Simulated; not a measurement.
# SnO: energy over two strains, part 2 of 4

A grid of calculations on SnO (Pmn2_1, No. 31; 4 atoms in the cell), to see where the energy is lowest and how it rises around there.

DFT LDA+D3(BJ), scalar-relativistic, plane waves, PAW. Earlier steps stand in the parts before.

## Step 4: The relaxation

input.yaml

```yaml
crystal:
  lattice:
    - [3.2647754207, 0.0, 0.0]
    - [0.0, 5.5740166923, 0.0]
    - [0.0, 0.0, 3.5212653487]
  atoms:
    - { symbol: Sn, position: [0.0, 0.2434029406, 0.5468156964] }
    - { symbol: Sn, position: [0.5, 0.7565970594, 0.0468156964] }
    - { symbol: O, position: [0.0, 0.877081652, 0.7031853036] }
    - { symbol: O, position: [0.5, 0.122918348, 0.2031853036] }
basis:
  ecutwfc: 520.0
kpoints:
  mp_grid: { grid: [8, 6, 8] }
hamiltonian:
  xc: lda
  pseudopotentials: { kind: paw, paw: { folder: soft_1 } }
  dispersion: d3bj
scf:
  occupations: { method: gaussian, width: 0.02 }
output:
  forces: true
  stress: true
  eigenvalues: true
  write_density: true
  write_potential: true
  elf: true
  volumetric_format: npy
relax:
  adjacent_minimum: "off"
  f_tol: 0.005
  max_steps: 80
  cell: { stress_tol: 0.05 }
```

On the command line:

```
$ dft run input.yaml --threads 1 --pin off --max-ram 2048MiB --backend cpu --events-out ev --progress --plain --runs-dir out
```

Output:

```text
Warning: <dir> the record states the generating functional pbe (its physics header spells it `PBE`), which answers neither for hamiltonian.xc's functional nor for the lda family's — results may be inconsistent (PPs are generated against a specific XC)
Warning: <dir> the record states the generating functional pbe (its physics header spells it `PBE`), which answers neither for hamiltonian.xc's functional nor for the lda family's — results may be inconsistent (PPs are generated against a specific XC)
Warning: the engine holds no damping parameters fitted to this dispersion correction and functional, so the run takes those fitted to pbe (hamiltonian.dispersion, under Limitations)
Warning: RAYON_NUM_THREADS=1 ignored (pool sized by the plan → 1); use --threads N
Engine: dft, aarch64-unknown-linux-gnu
Pseudopotentials: kind: paw
Pseudopotential: Sn, paw, valence charge 14, recommended cutoff 420 eV (normal), <dir>
Pseudopotential: O, paw, valence charge 6, recommended cutoff 420 eV (normal), <dir>
Functional definition: SPW92
  exchange = slater_x
  correlation = pw_c
Crystal: 4 atoms, lattice volume = 64.080 Å³
Basis set: ecut = 520 eV, 1721 PW (Γ)
Bands: 24, of which v1, the nominal top of the filled ones, is band 20 counted from 1 (19 counted from 0)
Symmetry: 4 space group operations
Space group: Pmn21 (ITA 31), of the structure as read, at distance tolerance 4.0e-5 Å
k-points: 100 of 384 (time reversal used)
Non-local potential: Sn, projectors of the file, l = 0: 2, l = 1: 2, l = 2: 2, l = 3: 1
Non-local potential: O, projectors of the file, l = 0: 2, l = 1: 2, l = 2: 1
PAW form: soft (Blöchl's): semilocal exchange-correlation on the pseudo side does not see the compensation charge
PAW frozen core: Sn, regenerated for the run's functional, and the local potential with it (the file was generated under x = pbe(κ = 0.804, μ = 0.2195149727645171), c = pbe(β = 0.06672455060314922))
PAW frozen core: O, regenerated for the run's functional, and the local potential with it (the file was generated under x = pbe(κ = 0.804, μ = 0.2195149727645171), c = pbe(β = 0.06672455060314922))
PAW one-centre angular grid: Sn, 590 points (default); XC on 64 Gauss nodes
PAW one-centre angular grid: O, 110 points (default); XC on 64 Gauss nodes
Initial density: superposition of atomic densities (chi_scale 0.1, normalization cell, long waves kept (reshape's long-wave potential 0.35 eV rms))
Initial wavefunctions: pseudopotential atomic-orbital guess
Functional: x = slater, c = lda
SCF iter   1: F=—  HF=-12871.407002 eV  |F-HF|=—  |Δ(HF+E_count)|=         —  Δρ=5.68e-2  dr2=3.46e0  ethr=3.10e-3  ⟨swp⟩=6.2  Hψ=11692  notcnv=0
preconditioner: auto → none  [insulator: Δε(μ)=0.955 eV  Ē_g=18.322 eV  σ=0.020 eV  W_gap=1.00  n_scr=16 (ndim 8)  ℏωp=29.3 eV  f_vac=0.000  D(μ)=0.00/eV (n_scr^D=0)  ε∞_Penn≈3.6]
SCF iter   2: F=—  HF=-12870.627739 eV  |F-HF|=—  |Δ(HF+E_count)|=   7.79e-1  Δρ=2.05e-2  dr2=3.28e-1  ethr=3.10e-3  ⟨swp⟩=3.0  Hψ=6004  notcnv=0
SCF iter   3: F=—  HF=-12870.553963 eV  |F-HF|=—  |Δ(HF+E_count)|=   7.38e-2  Δρ=8.67e-3  dr2=3.13e-2  ethr=8.19e-4  ⟨swp⟩=3.0  Hψ=5516  notcnv=0
SCF iter   4: F=—  HF=-12870.555245 eV  |F-HF|=—  |Δ(HF+E_count)|=   1.28e-3  Δρ=2.96e-3  dr2=3.19e-3  ethr=7.82e-5  ⟨swp⟩=3.2  Hψ=4933  notcnv=0
SCF iter   5: F=—  HF=-12870.555754 eV  |F-HF|=—  |Δ(HF+E_count)|=   5.09e-4  Δρ=3.71e-4  dr2=4.56e-5  ethr=7.97e-6  ⟨swp⟩=3.0  Hψ=4766  notcnv=0
SCF iter   6: F=—  HF=-12870.555773 eV  |F-HF|=—  |Δ(HF+E_count)|=   1.86e-5  Δρ=7.02e-5  dr2=2.29e-6  ethr=1.14e-7  ⟨swp⟩=2.7  Hψ=4432  notcnv=0
SCF iter   7: F=-12870.555773 eV  HF=-12870.555773 eV  |F-HF|=4.92e-9  |Δ(HF+E_count)|=   1.06e-8  Δρ=8.21e-6  dr2=2.15e-8  ethr=2.50e-10  ⟨swp⟩=9.0  Hψ=19419  notcnv=0
SCF 1 converged in 7 iterations: F = -12870.555773 eV  dr2 = 2.15e-8
relax step   1: F+E_penalty+E_count = -12870.55577302 eV  Δ(F+E_penalty+E_count) = +0.000e0 eV  max|allowed force component| = 3.044e-2 eV/Å  Δτ_max = 0.0000 Å  P = +0.192 GPa  Ω = 64.080 Å³  (7 SCF iters, dr2 threshold 1.00e-7 eV, accepted)
Crystal: 4 atoms, lattice volume = 63.961 Å³
Basis set: ecut = 520 eV, 1713 PW (Γ)
Initial density: handed on by an earlier stage of this run
Initial wavefunctions: those handed on with the density
iter 1 solved again at ethr=3.36e-7 eV; its pass at ethr=3.10e-3 eV (dr2=1.34e-4 eV) is discarded
SCF iter   1: F=—  HF=-12870.556022 eV  |F-HF|=—  |Δ(HF+E_count)|=         —  Δρ=6.25e-4  dr2=1.27e-4  ethr=3.36e-7  ⟨swp⟩=3.0  Hψ=13889  notcnv=0
preconditioner: auto → none  [insulator: Δε(μ)=1.003 eV  Ē_g=18.083 eV  σ=0.020 eV  W_gap=1.00  n_scr=16 (ndim 8)  ℏωp=29.4 eV  f_vac=0.000  D(μ)=0.00/eV (n_scr^D=0)  ε∞_Penn≈3.6]
SCF iter   2: F=—  HF=-12870.555997 eV  |F-HF|=—  |Δ(HF+E_count)|=   2.47e-5  Δρ=2.53e-4  dr2=1.33e-5  ethr=3.18e-7  ⟨swp⟩=2.9  Hψ=4358  notcnv=0
SCF iter   3: F=—  HF=-12870.555997 eV  |F-HF|=—  |Δ(HF+E_count)|=   5.00e-7  Δρ=7.87e-5  dr2=2.92e-6  ethr=3.33e-8  ⟨swp⟩=3.0  Hψ=4408  notcnv=0
iter 4 did not close the SCF: its close was put off for the readings that it lacked (scf_convergence_deferred on its scf_iter line)
SCF iter   4: F=-12870.555996 eV  HF=-12870.555996 eV  |F-HF|=5.67e-8  |Δ(HF+E_count)|=   4.82e-7  Δρ=2.20e-5  dr2=1.52e-7  ethr=7.31e-9  ⟨swp⟩=2.0  Hψ=4296  notcnv=0
iter 5 did not close the SCF: its close was put off for the readings that it lacked (scf_convergence_deferred on its scf_iter line)
SCF iter   5: F=-12870.555996 eV  HF=-12870.555996 eV  |F-HF|=3.71e-10  |Δ(HF+E_count)|=   5.82e-9  Δρ=4.67e-6  dr2=3.23e-9  ethr=3.79e-10  ⟨swp⟩=3.0  Hψ=4370  notcnv=0
SCF iter   6: F=-12870.555996 eV  HF=-12870.555996 eV  |F-HF|=1.64e-11  |Δ(HF+E_count)|=  5.38e-10  Δρ=3.38e-7  dr2=3.68e-11  ethr=8.07e-12  ⟨swp⟩=5.8  Hψ=13225  notcnv=0
SCF 2 converged in 6 iterations: F = -12870.555996 eV  dr2 = 3.68e-11
relax step   2: F+E_penalty+E_count = -12870.55599625 eV  Δ(F+E_penalty+E_count) = -2.232e-4 eV  max|allowed force component| = 7.026e-3 eV/Å  Δτ_max = 0.0062 Å  P = +0.069 GPa  Ω = 63.961 Å³  energy of the carried Pulay correction = +7.595e-6 eV  (6 SCF iters, dr2 threshold 1.82e-7 eV, accepted)
Crystal: 4 atoms, lattice volume = 64.129 Å³
iter 1 solved again at ethr=2.67e-7 eV; its pass at ethr=3.10e-3 eV (dr2=1.07e-4 eV) is discarded
SCF iter   1: F=—  HF=-12870.556068 eV  |F-HF|=—  |Δ(HF+E_count)|=         —  Δρ=2.82e-4  dr2=1.08e-4  ethr=2.67e-7  ⟨swp⟩=2.3  Hψ=13045  notcnv=0
preconditioner: auto → none  [insulator: Δε(μ)=1.011 eV  Ē_g=18.084 eV  σ=0.020 eV  W_gap=1.00  n_scr=16 (ndim 8)  ℏωp=29.3 eV  f_vac=0.000  D(μ)=0.00/eV (n_scr^D=0)  ε∞_Penn≈3.6]
SCF iter   2: F=—  HF=-12870.556044 eV  |F-HF|=—  |Δ(HF+E_count)|=   2.42e-5  Δρ=1.29e-4  dr2=1.41e-5  ethr=2.67e-7  ⟨swp⟩=2.0  Hψ=4404  notcnv=0
SCF iter   3: F=—  HF=-12870.556041 eV  |F-HF|=—  |Δ(HF+E_count)|=   3.37e-6  Δρ=6.04e-5  dr2=9.50e-7  ethr=3.53e-8  ⟨swp⟩=2.0  Hψ=4306  notcnv=0
iter 4 did not close the SCF: its close was put off for the readings that it lacked (scf_convergence_deferred on its scf_iter line)
SCF iter   4: F=-12870.556041 eV  HF=-12870.556041 eV  |F-HF|=3.73e-9  |Δ(HF+E_count)|=   4.48e-8  Δρ=1.14e-5  dr2=3.21e-8  ethr=2.38e-9  ⟨swp⟩=1.6  Hψ=2654  notcnv=0
iter 5 did not close the SCF: its close was put off for the readings that it lacked (scf_convergence_deferred on its scf_iter line)
SCF iter   5: F=-12870.556041 eV  HF=-12870.556041 eV  |F-HF|=5.28e-11  |Δ(HF+E_count)|=   1.17e-9  Δρ=1.91e-6  dr2=7.31e-10  ethr=8.02e-11  ⟨swp⟩=2.0  Hψ=3169  notcnv=0
SCF iter   6: F=-12870.556041 eV  HF=-12870.556041 eV  |F-HF|=1.46e-11  |Δ(HF+E_count)|=  1.75e-10  Δρ=3.34e-7  dr2=3.87e-11  ethr=1.83e-12  ⟨swp⟩=5.8  Hψ=13738  notcnv=0
SCF 3 converged in 6 iterations: F = -12870.556041 eV  dr2 = 3.87e-11
relax step   3: F+E_penalty+E_count = -12870.55604080 eV  Δ(F+E_penalty+E_count) = -4.455e-5 eV  max|allowed force component| = 4.199e-3 eV/Å  Δτ_max = 0.0030 Å  P = -0.026 GPa  Ω = 64.129 Å³  energy of the carried Pulay correction = -3.153e-6 eV  (6 SCF iters, accepted)
Initial wavefunctions: pseudopotential atomic-orbital guess (no wavefunctions were taken with the density)
iter 1 solved again at ethr=1.14e-7 eV; its pass at ethr=3.10e-3 eV (dr2=4.57e-5 eV) is discarded
SCF iter   1: F=—  HF=-12870.556041 eV  |F-HF|=—  |Δ(HF+E_count)|=         —  Δρ=5.32e-6  dr2=8.59e-10  ethr=1.14e-7  ⟨swp⟩=3.6  Hψ=18994  notcnv=0
eigensolver tolerance schedule: the retry pair's looser diagonalisation over-reported the residual by 53262.48 of it (diagonalisation noise at an unbounded share of the residual, at the tolerance the schedule requests for it); recorded, not acted on — ethr = c·dr2/N_el stays at c = 1.0e-1
preconditioner: auto → none  [insulator: Δε(μ)=1.011 eV  Ē_g=18.081 eV  σ=0.020 eV  W_gap=1.00  n_scr=16 (ndim 8)  ℏωp=29.3 eV  f_vac=0.000  D(μ)=0.00/eV (n_scr^D=0)  ε∞_Penn≈3.6]
SCF iter   2: F=—  HF=-12870.556042 eV  |F-HF|=—  |Δ(HF+E_count)|=   1.78e-6  Δρ=2.69e-6  dr2=4.82e-10  ethr=2.15e-12  ⟨swp⟩=4.0  Hψ=6212  notcnv=0
SCF iter   3: F=—  HF=-12870.556042 eV  |F-HF|=—  |Δ(HF+E_count)|=   2.07e-9  Δρ=1.58e-6  dr2=5.53e-11  ethr=1.20e-12  ⟨swp⟩=3.0  Hψ=4295  notcnv=0
iter 4 did not close the SCF: its close was put off for the readings that it lacked (scf_convergence_deferred on its scf_iter line)
SCF iter   4: F=-12870.556042 eV  HF=-12870.556042 eV  |F-HF|=3.64e-12  |Δ(HF+E_count)|=   1.20e-9  Δρ=1.86e-7  dr2=1.46e-11  ethr=1.00e-12  ⟨swp⟩=1.0  Hψ=2400  notcnv=0
iter 5 did not close the SCF: its close was put off for the readings that it lacked (scf_convergence_deferred on its scf_iter line)
SCF iter   5: F=-12870.556042 eV  HF=-12870.556042 eV  |F-HF|=3.64e-12  |Δ(HF+E_count)|=    0.00e0  Δρ=6.99e-8  dr2=4.16e-12  ethr=1.00e-12  ⟨swp⟩=1.0  Hψ=2400  notcnv=0
iter 6 did not close the SCF: its close was put off for the readings that it lacked (scf_convergence_deferred on its scf_iter line)
SCF iter   6: F=-12870.556042 eV  HF=-12870.556042 eV  |F-HF|=3.64e-12  |Δ(HF+E_count)|=    0.00e0  Δρ=2.05e-8  dr2=3.75e-13  ethr=1.00e-12  ⟨swp⟩=1.0  Hψ=2400  notcnv=0
iter 7 did not close the SCF: its close was put off for the readings that it lacked (scf_convergence_deferred on its scf_iter line)
SCF iter   7: F=-12870.556042 eV  HF=-12870.556042 eV  |F-HF|=3.64e-12  |Δ(HF+E_count)|=  3.64e-12  Δρ=3.47e-9  dr2=1.51e-14  ethr=1.00e-12  ⟨swp⟩=1.0  Hψ=2400  notcnv=0
SCF iter   8: F=-12870.556042 eV  HF=-12870.556042 eV  |F-HF|=1.82e-12  |Δ(HF+E_count)|=  3.64e-12  Δρ=9.61e-10  dr2=8.82e-16  ethr=1.00e-12  ⟨swp⟩=3.7  Hψ=8264  notcnv=0
SCF 4 converged in 8 iterations: F = -12870.556042 eV  dr2 = 8.82e-16
relax step   4: F+E_penalty+E_count = -12870.55604238 eV  Δ(F+E_penalty+E_count) = -1.582e-6 eV  max|allowed force component| = 4.199e-3 eV/Å  Δτ_max = 0.0000 Å  P = -0.026 GPa  Ω = 64.129 Å³  stress off target by 3.32e-2 GPa  SCF on the basis re-selected at this cell (its energy is not comparable with the rows above)  (8 SCF iters)
basis re-selected at this cell: Δ(F+E_penalty+E_count) = -1.582e-6 eV, ΔP = -0.000 GPa vs the last step (what re-selecting the basis moved, of the pressure what is left beyond the Pulay correction that the steps carried, after the strain that the cell walked since its last selection, with what the two solves' SCF thresholds leave and, on support functions, any second-order correction that the steps lacked; it is no measure of the basis error at this ecutwfc). This SCF's stress stands 3.32e-2 GPa from its target on what of the cell is left free (relax.cell.stress_tol is 5.00e-2 GPa) and its largest allowed force component is 4.20e-3 eV/Å (relax.f_tol is 5.00e-3 eV/Å): within both
SCF converged after 8 iterations
Free energy (F): -12870.556042 eV
Harris-Foulkes:  -12870.556042 eV  (|F-HF|=1.82e-12)
Internal energy: -12870.556042 eV  (E = F + TS)
E sigma→0 (E₀):  -12870.556042 eV
Fermi energy:    10.783794 eV
--- Per-component energies (eV) ---
  E_band       = -147.951854
  E_kinetic    = 674.579752
  E_local      = -2737.108232  (includes V_loc(G=0)·N_el)
  E_nonlocal   = 409.092419
  E_hartree    = 1293.875750
  E_xc         = -392.058494
  E_vxc        = -344.806945  (∫ρ·V_xc dr)
  E_paw        = -8753.047694  (= ΣΔE_a)
  E_vpaw       = -737.460914  (= ΣTr[D̂ρ^β])
  E_aug_tail   = 0.000566  (compensation charges beyond the density's cutoff)
  E_ewald      = -3365.901507
  E_disp       = -1.032228  (pairwise vdW)
  E_core_change = 1.043625  (= ΣΔE_core)
  E_smearing   = -0.000000  (= −TS)
  E_closure    = 0.000000  (closes the sum)
  Σ components = -12870.556042   (vs F -12870.556042, Δ=0.00e0)
--- Forces (eV/Å), atoms counted from 1 ---
  atom   1  Sn     0.00000000     0.00419906     0.00401063
  atom   2  Sn     0.00000000    -0.00419906     0.00401063
  atom   3  O      0.00000000     0.00409898    -0.00401069
  atom   4  O     -0.00000000    -0.00409898    -0.00401069
  max |Σ_I F_I| component: 1.35e-7 eV/Å
--- Stress (GPa, compression-positive) ---
       -0.033236      -0.000000      -0.000000
       -0.000000      -0.020137      -0.000000
       -0.000000      -0.000000      -0.023570
  P = ⅓ Tr σ = -0.0256 GPa (-0.256 kbar)
--- Band table (eV; the first three rows and the last of 100) ---
  k-point 0: bands = ["-11.1184", "-10.7556", "-10.7057", "-10.5901", "-10.5882", "-10.5586", "-10.5258", "-10.5249", "-10.4401", "-10.4347", "-9.2436", "-6.7741", "2.6084", "3.2842", "5.6658", "5.6845", "5.9831", "7.2907", "7.6689", "10.2785", "13.5413", "14.3211", "16.9977", "17.4069"]
  k-point 1: bands = ["-11.1092", "-10.7709", "-10.6901", "-10.5962", "-10.5926", "-10.5667", "-10.5244", "-10.5203", "-10.4527", "-10.4375", "-9.1162", "-6.8375", "2.5027", "3.3797", "5.2811", "5.7610", "6.1037", "7.2788", "8.0017", "10.0835", "13.7277", "13.8807", "16.4395", "17.0605"]
  k-point 2: bands = ["-11.0819", "-10.8246", "-10.6538", "-10.6029", "-10.5996", "-10.5845", "-10.5200", "-10.5078", "-10.4700", "-10.4456", "-8.7803", "-7.0349", "2.3163", "3.4498", "4.8023", "6.0237", "6.3500", "7.2174", "8.5025", "9.5322", "13.0832", "13.9838", "15.1342", "17.1982"]
  k-point 99: bands = ["-11.1598", "-11.1598", "-10.6218", "-10.6218", "-10.5352", "-10.5352", "-10.5035", "-10.5035", "-10.4405", "-10.4405", "-7.0690", "-7.0690", "2.6463", "2.6463", "5.3188", "5.3188", "5.7251", "5.7251", "9.5345", "9.5345", "12.3896", "12.3896", "14.5274", "14.5274"]
--- Relaxed structure (3 steps of the walk, 3 accepted, 1 SCFs on fresh bases) ---
  F+E_penalty+E_count = -12870.55604238 eV   max|allowed force component| = 4.199e-3 eV/Å   (the final SCF, on the basis selected at the relaxed cell)
  cell:  # Å, volume = 64.1290 Å³
    - [3.268205441402066, 1.8257497818150763e-19, -2.3569205703728172e-33]
    - [3.117139297017352e-19, 5.562545210067066, 1.3413392866562021e-33]
    - [-2.5420868711124335e-33, 8.473622903708112e-34, 3.527534836728677]
  atoms:
    - { symbol: Sn, position: [-2.6775269575323037e-20, 0.24368545374841305, 0.5469867695422325] }
    - { symbol: Sn, position: [0.49999999999999994, 0.7563145462515866, 0.046986769542232396] }
    - { symbol: O, position: [8.580884233857149e-20, 0.8761762595764965, 0.7030142304577675] }
    - { symbol: O, position: [0.49999999999999994, 0.12382374042350326, 0.20301423045776756] }
```

Run time: 3.1 min. Hardware: 1 thread of Arm Neoverse N1, shared host; peak memory 0.48 GiB.

Step by step:

```csv
step,energy from step 1 (eV/cell),largest force component (eV/Å),pressure (GPa),volume (Å³)
1,0.0000,0.0304,0.19,64.08
2,-0.0002,0.0070,0.07,63.96
3,-0.0003,0.0042,-0.03,64.13
4,-0.0003,0.0042,-0.03,64.13
```

Step 1 is the start. Step 4 repeats the geometry before it on a plane-wave basis chosen anew for that cell, so its energy need not be comparable with the rows above.

|  | before | after | change |
| --- | --- | --- | --- |
| a (Å) | 3.265 | 3.268 | +0.1 % |
| b (Å) | 5.574 | 5.563 | -0.2 % |
| c (Å) | 3.521 | 3.528 | +0.2 % |
| volume (Å³/atom) | 16.02 | 16.03 | +0.1 % |
| shortest distance (Å) | 2.115 | 2.117 | +0.1 % |
| space group (0.01 Å) | Pmn2_1 | Pmn2_1 | same |

The run keeps the 4 symmetry operations of the start, so it could not have lowered the symmetry.

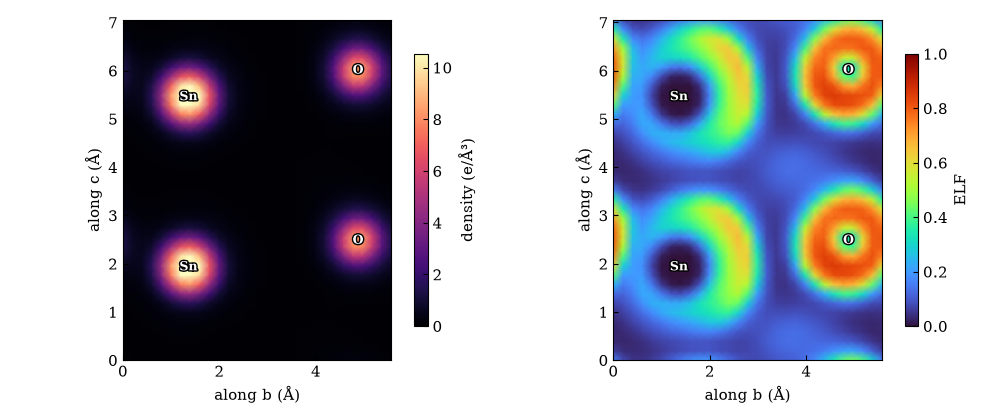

Density (left) and ELF (right) in a lattice plane of the grid's cell (edges 5.56 and 3.53 Å, at 0.000 of the third edge), which holds Sn and O. Only atoms in the plane are labelled; the density scale stops at 10.53 e/Å³. Both are smooth fields of the valence electrons: close to the nuclei they are not physical.

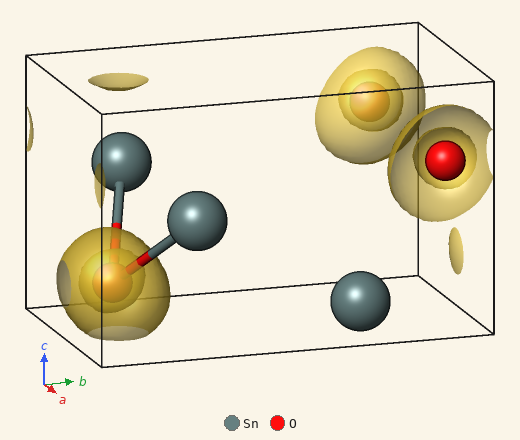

Surface of ELF = 0.76, drawn in one cell.

Maxima of ELF outside the ion cores: 0.86 beside O, off the lines to its neighbours, 0.6 Å from O; 0.82 in the shell around O, 0.6 Å from O; 0.67 beside Sn, off the lines to its neighbours, 1.4 Å from Sn.

[end of part 2 of 4]
